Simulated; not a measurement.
**Run report: Zn14S15 (charge −2), geometry relaxation (part 1 of 3)**

System: Zn14S15 (defect cell, 29 atoms in the cell, total charge −2).
Method: DFT PBE, scalar-relativistic, plane waves, PAW, spin-polarised.

The structure derives from a Materials Project entry. It belongs to a series of runs on one base structure; here: Zn vacancy (site a), charge -2, atoms relaxed at the host's cell, started again with a moment of 2 μB. Figures and captions count atoms from 1; the log counts them from 0 in places.

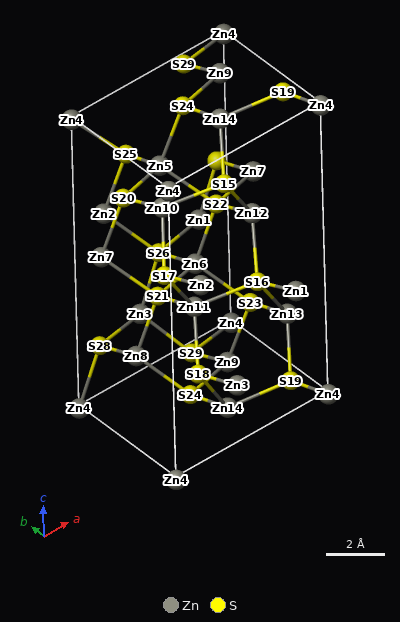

*The starting structure (ball-and-stick view of the cell of the calculation, seen slightly off an axis; atoms are numbered from 1 in the order of the input). An atom can appear more than once, as a periodic image.*

The input:
```yaml
crystal:
  lattice:
    - [0.0, -6.6618213955, 0.0]
    - [0.0, -2.2206071318, 9.449287567]
    - [-9.61551094, -3.3309106977, 0.0]
  atoms:
    - { symbol: Zn, position: [0.8069328874, 0.9941804141, 0.404500052] }
    - { symbol: Zn, position: [0.189809655, 0.9917184989, 0.6085472166] }
    - { symbol: Zn, position: [0.4110879407, 0.994444764, 0.1951481697] }
    - { symbol: Zn, position: [-0.0022943621, 0.9917940155, -0.0089612077] }
    - { symbol: Zn, position: [0.3670870044, 0.6781889053, 0.7997262047] }
    - { symbol: Zn, position: [0.5767116143, 0.6700473377, 0.4003513507] }
    - { symbol: Zn, position: [0.9728594858, 0.6781121096, 0.5999760447] }
    - { symbol: Zn, position: [0.1774416194, 0.6699564268, 0.1990244171] }
    - { symbol: Zn, position: [0.7730008138, 0.6781864643, -0.0004825865] }
    - { symbol: Zn, position: [0.1647511484, 0.3328403081, 0.7996319141] }
    - { symbol: Zn, position: [0.3536259626, 0.3313659074, 0.4008473447] }
    - { symbol: Zn, position: [0.7461997331, 0.3342432628, 0.6073345613] }
    - { symbol: Zn, position: [0.9548043276, 0.331358811, 0.1984432358] }
    - { symbol: Zn, position: [0.5540419731, 0.3341822056, -0.0083934704] }
    - { symbol: S, position: [0.5160729712, 0.2475972269, 0.7995316522], spin: 0.5 }
    - { symbol: S, position: [0.7165257923, 0.2496216826, 0.4003247168] }
    - { symbol: S, position: [0.1139628974, 0.2494655588, 0.6003069639] }
    - { symbol: S, position: [0.3172041605, 0.2496659621, 0.1989286144] }
    - { symbol: S, position: [0.9147719841, 0.2494641196, -0.0010471157] }
    - { symbol: S, position: [0.066723937, 0.5843506316, 0.7997450838] }
    - { symbol: S, position: [0.2723051194, 0.5826170546, 0.3996036551] }
    - { symbol: S, position: [0.6699944619, 0.5860174527, 0.6000038327] }
    - { symbol: S, position: [0.8722396852, 0.5826187597, 0.1997947323] }
    - { symbol: S, position: [0.470404374, 0.5858625807, -0.0006519688] }
    - { symbol: S, position: [0.2990801353, 0.9200405844, 0.7998511617], spin: 0.5 }
    - { symbol: S, position: [0.4933315689, 0.9181156592, 0.4015842009] }
    - { symbol: S, position: [0.8864806601, 0.9193489165, 0.6030221844], spin: 0.5 }
    - { symbol: S, position: [0.0951180805, 0.9181061692, 0.1977637272] }
    - { symbol: S, position: [0.6891905674, 0.9194136935, -0.0035810018], spin: 0.5 }
  host:
    lattice:
      - [1.923102188, 1.1103035659, 9.449287567]
      - [-1.923102188, 1.1103035659, 9.449287567]
      - [0.0, -2.2206071318, 9.449287567]
    atoms:
      - { symbol: Zn, position: [0.9999659062, 0.9999659062, 0.9999659062] }
      - { symbol: Zn, position: [0.2222538451, 0.2222538451, 0.2222538451] }
      - { symbol: Zn, position: [0.4445320861, 0.4445320861, 0.4445320861] }
      - { symbol: S, position: [0.0832951078, 0.0832951078, 0.0832951078] }
      - { symbol: S, position: [0.5278530986, 0.5278530986, 0.5278530986] }
      - { symbol: S, position: [0.3054259562, 0.3054259562, 0.3054259562] }
total_charge: -2
basis:
  ecutwfc: 420
  xc_grid: 2
kpoints:
  mp_grid: { grid: [2, 2, 2], shift: [0.0, 0.0, 0.0] }
hamiltonian:
  xc: pbe
scf:
  occupations: { method: gaussian, width: 0.01 }
output:
  forces: true
  stress: false
  eigenvalues: true
  populations: true
  charged_corrections:
    defect_position: [0.60003409, 0.99989772, 0.8]
    epsilon: [[9.1423, 0.0, 0.0], [0.0, 9.1423, 0.0], [0.0, 0.0, 9.5498]]
  write_density: true
  write_potential: true
  elf: true
  volumetric_format: npy
magnetization:
  spin_polarized: true
relax:
  adjacent_minimum: "off"
  f_tol: 0.025
  max_steps: 45
```

Hardware: 4 threads of Arm Neoverse V2, 24 GiB of memory available, shared host.

Command:
```bash
dft run input.yaml --threads 4 --pin off --max-ram 10240MiB --backend cpu --events-out ev --progress --plain --runs-dir out
```

Log:
```
Engine: dft, aarch64-unknown-linux-gnu
Pseudopotentials: kind: paw
Pseudopotential: Zn, paw, valence charge 12, recommended cutoff 420 eV (normal), Zn.paw
Pseudopotential: S, paw, valence charge 6, recommended cutoff 420 eV (normal), S.paw
Functional definition: PBE
  parameter kappa = 0.804
  parameter beta = 0.06672455060314922
  exchange = pbe_x(kappa = kappa, mu = beta*pi^2/3)
  correlation = pbe_c(beta = beta)
Crystal: 29 atoms, lattice volume = 605.291 Å³
Basis set: ecut = 420 eV, 11811 PW (Γ), exchange–correlation on 90×144×144 points (8 copies of the dense FFT grid, shifted against one another)
Bands: 160, of which v1, the nominal top of the filled ones, is band 130 counted from 1 (129 counted from 0)
Symmetry: 1 space group operations
Space group: P1 (ITA 1), of the structure as read, at distance tolerance 8.5e-5 Å
Magnetic group: BNS 1.1 (UNI 1), of the structure as read, at distance tolerance 8.5e-5 Å
k-points: 8
Non-local potential: Zn, projectors of the file, l = 0: 2, l = 1: 2, l = 2: 3, l = 3: 1
Non-local potential: S, projectors of the file, l = 0: 2, l = 1: 2, l = 2: 2
PAW form: soft (Blöchl's): semilocal exchange-correlation on the pseudo side does not see the compensation charge
PAW one-centre angular grid: Zn, 590 points (default); XC on 64 Gauss nodes
PAW one-centre angular grid: S, 110 points (default); XC on 64 Gauss nodes
Initial density: superposition of atomic densities (chi_scale 0.1, normalization cell, long waves kept (reshape's long-wave potential 0.17 eV rms))
Starting moments: Σ|m| = 2 μB on 4 of 29 sites
Initial wavefunctions: pseudopotential atomic-orbital guess
Functional: x = pbe(κ = 0.804, μ = 0.2195149727645171), c = pbe(β = 0.06672455060314922)
iter 1 solved again at ethr=2.00e-3 eV; its pass at ethr=3.10e-3 eV (dr2=5.20e0 eV) is discarded
SCF iter   1: F=—  HF=-60008.538988 eV  |F-HF|=—  |Δ(HF+E_count)|=         —  Δρ=1.61e-2 (↑1.33e-2 ↓1.61e-2)  dr2=5.21e0  dr2_m=1.58e-1  M=0.000 μB ∫|m|=0.381 μB  β_m=0.30  ethr=2.00e-3  ⟨swp⟩=5.6  Hψ=14609  notcnv=0  defer=1
preconditioner: auto → Resta (q_TF=auto, 2.370 Å⁻¹)  ε∞=6.5  [insulator: Δε(μ)=2.063 eV  Ē_g=10.355 eV  σ=0.010 eV  W_gap=1.00  n_scr=136 (ndim 8)  ℏωp=24.3 eV  f_vac=0.010  D(μ)=0.00/eV (n_scr^D=0)  ε∞_Penn≈6.5]
spin=Collinear: Resta preconditioning applied to the charge; magnetization (m = ρ↑ − ρ↓) channel mixes plain (no charge-response kernel on spin).
SCF iter   2: F=—  HF=-60007.898088 eV  |F-HF|=—  |Δ(HF+E_count)|=   6.41e-1  Δρ=1.18e-2 (↑1.01e-2 ↓1.18e-2)  dr2=2.48e0  dr2_m=8.36e-2  M=0.000 μB ∫|m|=0.293 μB  β_m=0.30  ethr=2.00e-3  ⟨swp⟩=2.2  Hψ=2939  notcnv=0  defer=38
SCF iter   3: F=—  HF=-60007.468359 eV  |F-HF|=—  |Δ(HF+E_count)|=   4.30e-1  Δρ=4.67e-3 (↑4.67e-3 ↓4.34e-3)  dr2=2.15e-1  dr2_m=4.41e-2  M=0.000 μB ∫|m|=0.234 μB  β_m=0.30  ethr=9.54e-4  ⟨swp⟩=2.0  Hψ=3577  notcnv=0  defer=383
SCF iter   4: F=—  HF=-60007.511069 eV  |F-HF|=—  |Δ(HF+E_count)|=   4.27e-2  Δρ=2.97e-3 (↑2.97e-3 ↓2.16e-3)  dr2=5.73e-2  dr2_m=2.39e-2  M=0.000 μB ∫|m|=0.181 μB  β_m=0.30  ethr=8.28e-5  ⟨swp⟩=3.1  Hψ=4395  notcnv=0  defer=384
SCF iter   5: F=—  HF=-60007.532565 eV  |F-HF|=—  |Δ(HF+E_count)|=   2.15e-2  Δρ=1.66e-3 (↑1.55e-3 ↓1.66e-3)  dr2=7.67e-3  dr2_m=1.30e-2  M=0.000 μB ∫|m|=0.139 μB  β_m=0.30  ethr=2.20e-5  ⟨swp⟩=2.1  Hψ=4250  notcnv=0  defer=384
SCF iter   6: F=—  HF=-60007.541361 eV  |F-HF|=—  |Δ(HF+E_count)|=   8.80e-3  Δρ=1.24e-3 (↑1.16e-3 ↓1.24e-3)  dr2=4.60e-3  dr2_m=7.15e-3  M=0.000 μB ∫|m|=0.109 μB  β_m=0.30  ethr=2.95e-6  ⟨swp⟩=2.2  Hψ=3048  notcnv=0  defer=384
SCF iter   7: F=—  HF=-60007.548148 eV  |F-HF|=—  |Δ(HF+E_count)|=   6.79e-3  Δρ=8.74e-4 (↑8.74e-4 ↓8.35e-4)  dr2=2.66e-4  dr2_m=3.96e-3  M=0.000 μB ∫|m|=0.085 μB  β_m=0.30  ethr=1.77e-6  ⟨swp⟩=2.0  Hψ=4352  notcnv=0  defer=384
Mixer restart at iter 7: flushing history
spin-set hold released at iteration 7 (site moments contracting): the magnetisation degrees of freedom join the quasi-Newton model from the next iteration; the mixer history was flushed
SCF iter   8: F=—  HF=-60007.550173 eV  |F-HF|=—  |Δ(HF+E_count)|=   2.03e-3  Δρ=6.50e-4 (↑6.50e-4 ↓6.31e-4)  dr2=1.82e-4  dr2_m=2.21e-3  M=0.000 μB ∫|m|=0.066 μB  β_m=0.65  ethr=1.02e-7  ⟨swp⟩=2.0  Hψ=4088  notcnv=0  defer=384
SCF iter   9: F=—  HF=-60007.552855 eV  |F-HF|=—  |Δ(HF+E_count)|=   2.68e-3  Δρ=8.40e-5 (↑7.43e-5 ↓8.40e-5)  dr2=6.32e-5  dr2_m=9.30e-6  M=0.000 μB ∫|m|=0.009 μB  β_m=0.54  ethr=6.99e-8  ⟨swp⟩=3.0  Hψ=6129  notcnv=0  defer=384
SCF iter  10: F=—  HF=-60007.552829 eV  |F-HF|=—  |Δ(HF+E_count)|=   2.64e-5  Δρ=3.05e-5 (↑3.05e-5 ↓2.91e-5)  dr2=6.67e-6  dr2_m=4.14e-6  M=0.000 μB ∫|m|=0.006 μB  β_m=0.74  ethr=6.01e-9  ⟨swp⟩=16.3  Hψ=24844  notcnv=0
SCF iter  11: F=—  HF=-60007.552848 eV  |F-HF|=—  |Δ(HF+E_count)|=   1.92e-5  Δρ=1.18e-5 (↑8.97e-6 ↓1.18e-5)  dr2=1.97e-6  dr2_m=3.55e-7  M=0.000 μB ∫|m|=0.002 μB  β_m=0.87  ethr=2.56e-9  ⟨swp⟩=10.7  Hψ=18999  notcnv=0
SCF iter  12: F=-60007.552851 eV  HF=-60007.552851 eV  |F-HF|=1.29e-7  |Δ(HF+E_count)|=   2.93e-6  Δρ=2.10e-6 (↑1.77e-6 ↓2.10e-6)  dr2=1.77e-7  dr2_m=5.19e-9  M=0.000 μB ∫|m|=0.000 μB  ethr=7.56e-10  ⟨swp⟩=9.0  Hψ=18360  notcnv=0
WARN: the starting moments were not kept: the SCF closed with an absolute magnetisation of 2.0e-4 μB, where they sum to 2 μB in size (4 sites). That is at most 0.1 of that sum. Measured as dr2_m measures the in/out step, that magnetisation stands 1.0e-9 eV from none, at or under the dr2_threshold of 1.6e-5 eV: it is no larger than a step whose dr2_m would equal this threshold. The system may hold no moment; this SCF shows only that its start led to no more than that. To try another start: raise the starting moments (crystal.atoms[].spin, magnetization.per_species, magnetization.initial_magnetization, or on a non-collinear deck that types none of these the spinor_matrix: blocks that start its atoms; where the total moment is fixed, keep their sum and leave initial_magnetization as it is; typed ones take the place of any that the run laid by itself, positive ones on a crystal's lanthanoids without a Hubbard term where scf.initial_density.shell_occupations: [] is typed) or, if the notice of its spin-set hold's release reads "site moments contracting" or "site moments show no strong build", lengthen the hold (scf.mixing.spin_hold: { on: { confirm: 4 } }). Each may lead to a state that holds a moment. A second SCF, from the converged charge density, with the starting moments and any scf.initial_density.shell_occupations laid on it anew, would have followed, and was not run: the deck does not ask for one (magnetization.retry_lost_moments is false, the default). To let it run, set magnetization.retry_lost_moments: true and run the deck again, where that key's refused combinations let it; where memory then withholds it, that run's warning says so.
SCF 1 converged in 12 iterations: F = -60007.552851 eV  dr2 = 1.77e-7
  greatest PAW one-centre occupation: 0.985 electrons in one spin orbital (limit 2), on the Zn atom at site 6 (counted from 0), in its partial waves of l = 2
relax step   1: F+E_penalty+E_count = -60007.55285117 eV  Δ(F+E_penalty+E_count) = +0.000e0 eV  max|allowed force component| = 2.291e-2 eV/Å  Δτ_max = 0.0000 Å  (12 SCF iters, dr2 threshold 1.56e-5 eV, accepted)
Initial density: handed on by an earlier stage of this run
Starting moments: Σ|m| = 2 μB on 4 of 29 sites; this step starts from the density that it was given
Initial wavefunctions: those handed on with the density
iter 1 solved again at ethr=6.82e-11 eV; its pass at ethr=3.10e-3 eV (dr2=1.77e-7 eV) is discarded
SCF iter   1: F=—  HF=-60007.552851 eV  |F-HF|=—  |Δ(HF+E_count)|=         —  Δρ=2.10e-6 (↑1.77e-6 ↓2.10e-6)  dr2=1.78e-7  dr2_m=5.19e-9  M=0.000 μB ∫|m|=0.000 μB  β_m=0.30  ethr=6.82e-11  ⟨swp⟩=1.0  Hψ=6016  notcnv=0
preconditioner: auto → Resta (q_TF=auto, 2.370 Å⁻¹)  ε∞=6.3  [insulator: Δε(μ)=1.845 eV  Ē_g=10.558 eV  σ=0.010 eV  W_gap=1.00  n_scr=136 (ndim 8)  ℏωp=24.3 eV  f_vac=0.034  D(μ)=0.00/eV (n_scr^D=0)  ε∞_Penn≈6.3]
spin=Collinear: Resta preconditioning applied to the charge; magnetization (m = ρ↑ − ρ↓) channel mixes plain (no charge-response kernel on spin).
SCF iter   2: F=—  HF=-60007.552851 eV  |F-HF|=—  |Δ(HF+E_count)|=   5.22e-8  Δρ=1.80e-6 (↑1.49e-6 ↓1.80e-6)  dr2=1.29e-7  dr2_m=3.23e-9  M=0.000 μB ∫|m|=0.000 μB  β_m=0.65  ethr=6.82e-11  ⟨swp⟩=1.0  Hψ=2176  notcnv=0
SCF iter   3: F=-60007.552851 eV  HF=-60007.552851 eV  |F-HF|=3.15e-8  |Δ(HF+E_count)|=   1.35e-7  Δρ=1.23e-6 (↑1.23e-6 ↓1.21e-6)  dr2=3.75e-8  dr2_m=1.18e-10  M=0.000 μB ∫|m|=0.000 μB  ethr=3.85e-11  ⟨swp⟩=7.0  Hψ=14810  notcnv=0
the starting moments were not kept: the SCF closed with an absolute magnetisation of 2.7e-5 μB, where they sum to 2 μB in size (4 sites). That is at most 0.1 of that sum. Measured as dr2_m measures the in/out step, that magnetisation stands 1.8e-11 eV from none, at or under the dr2_threshold of 1.0e-7 eV: it is no larger than a step whose dr2_m would equal this threshold.
SCF 2 converged in 3 iterations: F = -60007.552851 eV  dr2 = 3.75e-8
relax step   2: F+E_penalty+E_count = -60007.55285120 eV  Δ(F+E_penalty+E_count) = -2.678e-8 eV  max|allowed force component| = 2.291e-2 eV/Å  Δτ_max = 0.0000 Å  (3 SCF iters, accepted)
```

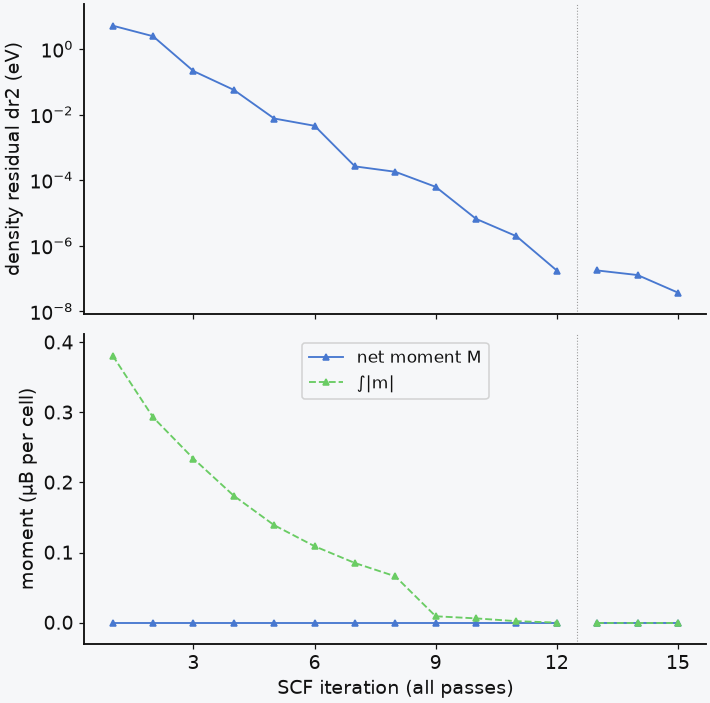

*Convergence of the self-consistent field: density residual dr2 and magnetic moment against the SCF iteration. The dotted lines part the SCF passes of the relaxation: geometry steps, rejected trials and re-solves on a re-selected basis.*

The passes take 12 and 3 iterations. The net moment stays at 0.0 μB per cell, and ∫|m| falls to zero.

```
SCF converged after 3 iterations
Magnetization: 0.0000 μB (130.0000 up, 130.0000 down)
Absolute magnetization: 0.0000 μB (∫|ρ↑−ρ↓|, with the PAW one-centre terms)
Spin contamination: 0.0000 ħ² per cell (⟨S²⟩ above its minimum at these occupations)
```

Timing: the PBE relaxation behind this (29 atoms in its input) took 77 s on 4 threads of Arm Neoverse V2. The machine was shared, and the program was a development build.
